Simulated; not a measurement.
## Energy of MnPt$_{2}$ along a strain of the cell

System: MnPt$_{2}$ (P-3m1, 3 atoms in the cell).
Method: Kohn-Sham DFT of a periodic cell, PBEsol, all-electron LAPW, scalar-relativistic, spin-polarised.

The 5 runs differ only in the geometry, by a strain of the cell at fixed fractional positions. Against run 3, the strain is εxy = η. The structure derives from a Materials Project entry.

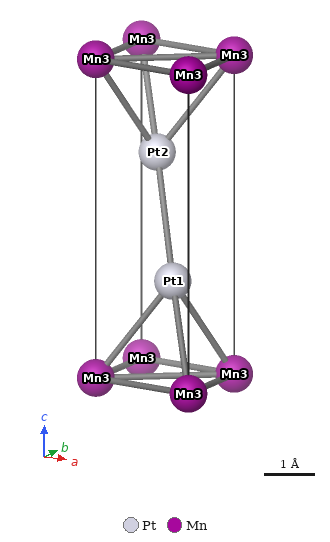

Figure 1. The structure of run 3 (ball-and-stick view of the cell of the calculation, seen slightly off an axis; atoms are numbered from 1 in the order of the input). An atom can appear more than once, as a periodic image.

## Input of run 3
```yaml
crystal:
  lattice:
    - [2.8584044518, 0.0, 0.0]
    - [-1.4292022259, 2.4754508696, 0.0]
    - [0.0, 0.0, 6.532504]
  atoms:
    - { symbol: Pt, position: [0.6666666667, 0.3333333333, 0.316206] }
    - { symbol: Pt, position: [0.3333333333, 0.6666666667, 0.683794] }
    - { symbol: Mn, position: [0.0, 0.0, 0.0], spin: 4.0 }
kpoints:
  mp_grid: { grid: [11, 11, 4] }
scf:
  occupations: { method: fermi_dirac, width: 0.05 }
hamiltonian:
  xc: pbesol
  pseudopotentials: { kind: all_electron, lapw: { basis_error: 0.002 } }
magnetization:
  spin_polarized: true
output:
  forces: true
  stress: true
  eigenvalues: true
```

Command:
```bash
dft run input.yaml --threads 4 --pin off --max-ram 12288MiB --backend cpu --events-out ev --progress --plain --runs-dir out
```

Lattice vectors (Å) and fractional positions of run 3:
```
   2.858404    0.000000    0.000000
  -1.429202    2.475451    0.000000
   0.000000    0.000000    6.532504
Pt  0.666667  0.333333  0.316206
Pt  0.333333  0.666667  0.683794
Mn  0.000000  0.000000  0.000000
```

Run 2 differs from it as follows:
```diff
-    - [2.8584044518, 0.0, 0.0]
-    - [-1.4292022259, 2.4754508696, 0.0]
+    - [2.8584044518, -0.0285840445, 0.0]
+    - [-1.4539567346, 2.4897428919, 0.0]
```

## Results, with one run withheld

```tsv
run	strain parameter η (%)	free energy per atom, from the lowest run given (meV)	pressure (GPa)
1	−2.0000	4.67	−9.03
2	−1.0000	?	?
3	0.0000	0.00	−9.19
4	1.0000	1.18	−9.15
5	2.0000	4.67	−9.03
```

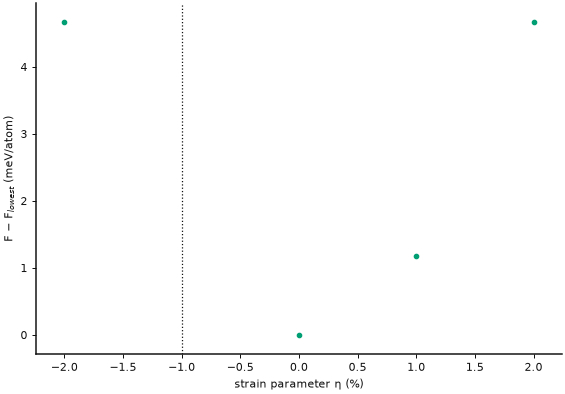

Figure 2. Free energy per atom of the runs given; the dotted line marks run 2.

Estimate the energy of run 2 from the others.

A quadratic polynomial in the coordinate, fitted to the 4 runs given, misses them by at most 0.01 meV per atom. With x = η − 0.2500, it reads F = 0.07858 + 0.58409 x + 1.1664 x² (meV per atom). At run 2 it gives 1.17 meV per atom, and the run itself gives 1.18. The fit has its minimum at η = −0.0004 %.

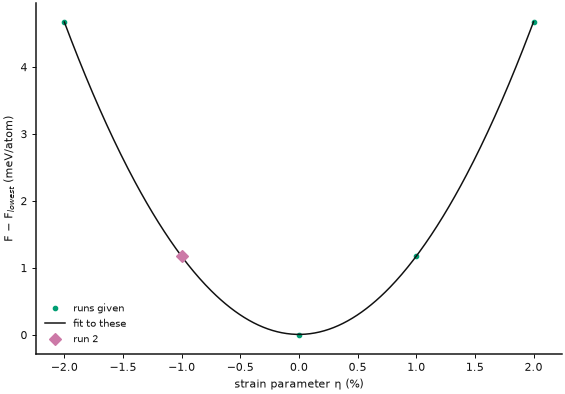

Figure 3. The fit and the withheld run.

## Output, shortened to warnings, some set-up lines, iterations and results (run 2)
```
Basis set: ecut = 263.12393836847485 eV, 457 PW (Γ), FFT grids on a1+a2, −a1, a3, exchange–correlation at level 2
Symmetry: 2 space group operations
k-points: 243 of 484
Initial density: superposition of atomic densities (chi_scale 0.1, normalization cell, long waves kept (reshape's long-wave potential 0.31 eV rms))
[...]
SCF iter   1: F=—  HF=-1033136.777886 eV  |F-HF|=—  |Δ(HF+E_count)|=         —  Δρ=5.46e-2 (↑2.91e-2 ↓5.46e-2)  dr2=1.38e1  dr2_m=1.59e-1  M=3.209 μB ∫|m|=3.287 μB  β_m=0.30  …
SCF iter   2: F=—  HF=-1033134.853855 eV  |F-HF|=—  |Δ(HF+E_count)|=    1.92e0  Δρ=1.45e-2 (↑7.28e-3 ↓1.45e-2)  dr2=5.98e-1  dr2_m=1.45e-2  M=4.111 μB ∫|m|=4.153 μB  β_m=0.29 …
SCF iter   3: F=—  HF=-1033134.777677 eV  |F-HF|=—  |Δ(HF+E_count)|=         —  Δρ=1.36e-2 (↑7.21e-3 ↓1.36e-2)  dr2=9.40e-1  dr2_m=1.11e-2  M=4.159 μB ∫|m|=4.206 μB  β_m=0.42 …
SCF iter   4: F=—  HF=-1033134.700636 eV  |F-HF|=—  |Δ(HF+E_count)|=   7.70e-2  Δρ=7.50e-3 (↑4.41e-3 ↓7.50e-3)  dr2=2.20e-1  dr2_m=4.91e-3  M=4.301 μB ∫|m|=4.360 μB  β_m=0.55 …
SCF iter   5: F=—  HF=-1033134.683179 eV  |F-HF|=—  |Δ(HF+E_count)|=   1.75e-2  Δρ=2.39e-3 (↑2.31e-3 ↓2.39e-3)  dr2=1.49e-2  dr2_m=1.27e-3  M=4.471 μB ∫|m|=4.548 μB  β_m=0.56 …
[... 5 lines ...]
SCF iter  11: F=—  HF=-1033134.676619 eV  |F-HF|=—  |Δ(HF+E_count)|=   9.34e-6  Δρ=3.63e-5 (↑3.63e-5 ↓3.52e-5)  dr2=4.10e-6  dr2_m=2.90e-8  M=4.503 μB ∫|m|=4.583 μB  β_m=0.80 …
SCF iter  12: F=—  HF=-1033134.676619 eV  |F-HF|=—  |Δ(HF+E_count)|=   1.57e-7  Δρ=1.87e-5 (↑1.87e-5 ↓1.50e-5)  dr2=8.33e-7  dr2_m=1.06e-8  M=4.502 μB ∫|m|=4.583 μB  β_m=0.80 …
SCF iter  13: F=—  HF=-1033134.676619 eV  |F-HF|=—  |Δ(HF+E_count)|=   2.58e-7  Δρ=4.08e-6 (↑3.46e-6 ↓4.08e-6)  dr2=3.65e-8  dr2_m=1.52e-9  M=4.502 μB ∫|m|=4.583 μB  β_m=0.89 …
SCF iter  14: F=-1033134.676619 eV  HF=-1033134.676619 eV  |F-HF|=1.07e-7  |Δ(HF+E_count)|=  9.31e-10  Δρ=3.69e-6 (↑2.49e-6 ↓3.69e-6)  dr2=8.06e-8  dr2_m=2.23e-10  M=4.502 μB …
SCF 1 converged in 14 iterations: F = -1033134.676619 eV  dr2 = 8.06e-8
SCF converged after 14 iterations
Magnetization: 4.5024 μB (51.7512 up, 47.2488 down)
Absolute magnetization: 4.5832 μB (∫|ρ↑−ρ↓|)
Spin contamination: 0.0927 ħ² per cell (⟨S²⟩ above its minimum at these occupations)
Per-site moments (μB) at R_I (Å): [(0.3105014894078977, 1.3584498483606318), (0.3105014894078977, 1.3584498483606318), (3.77434148990398, 1.2765767749280323)]
Free energy (F): -1033134.676619 eV
Harris-Foulkes:  -1033134.676619 eV  (|F-HF|=1.07e-7)
Internal energy: -1033134.655455 eV  (E = F + TS)
E sigma→0 (E₀):  -1033134.666037 eV
Entropy (-TS):   -0.021164 eV (-7.055 meV/atom)
Fermi energy:    23.235326 eV
--- Per-component energies (eV) ---
  E_band       = -7183.483111
  E_kinetic    = 1169242.853501
  E_xc         = -20500.078686
  E_electrostatic = -2181877.430270  (all electrons and nuclei)
  E_smearing   = -0.021164  (= −TS)
  E_closure    = -0.000000  (closes the sum)
  E_atoms      = -1033110.324505  (free atoms, spherical and without spin; not in F)
  Σ components = -1033134.676619   (vs F -1033134.676619, Δ=0.00e0)
  Basis errors (estimates in eV, not in F): energy 5.4e-4 per atom: plane waves 4.7e-4 (2.5e-4 summed), levels above the bands 6.5e-124, relativity 1.0e-7, radial functions 6.6e-5, core shells 2.0e-7; eigenvalues (radial functions only) 3.3e-6; not estimated: angular momenta, meshes, grids; target …
--- Forces (eV/Å), atoms counted from 1 ---
  atom   1  Pt     0.02218426    -0.00049848     0.02760245
  atom   2  Pt    -0.02218426     0.00049848    -0.02760245
  atom   3  Mn     0.00000000     0.00000000     0.00000000
  max |Σ_I F_I| component: 0.00e0 eV/Å
--- Stress (GPa, compression-positive) ---
      -10.121046       1.317568       0.489902
        1.317568      -9.982107       0.007919
        0.489902       0.007919      -7.342671
  P = ⅓ Tr σ = -9.1486 GPa (-91.486 kbar)
```

Notes: Spin–orbit coupling is left out, which matters for Pt.

Time and hardware: 5 timed runs behind this (PBEsol single point; inputs of 3 atoms) took 36 s to 2.5 min of wall time each (median 2.3 min), on 4 threads of Arm Neoverse V1. The hosts were shared with other jobs. The program was a development build.
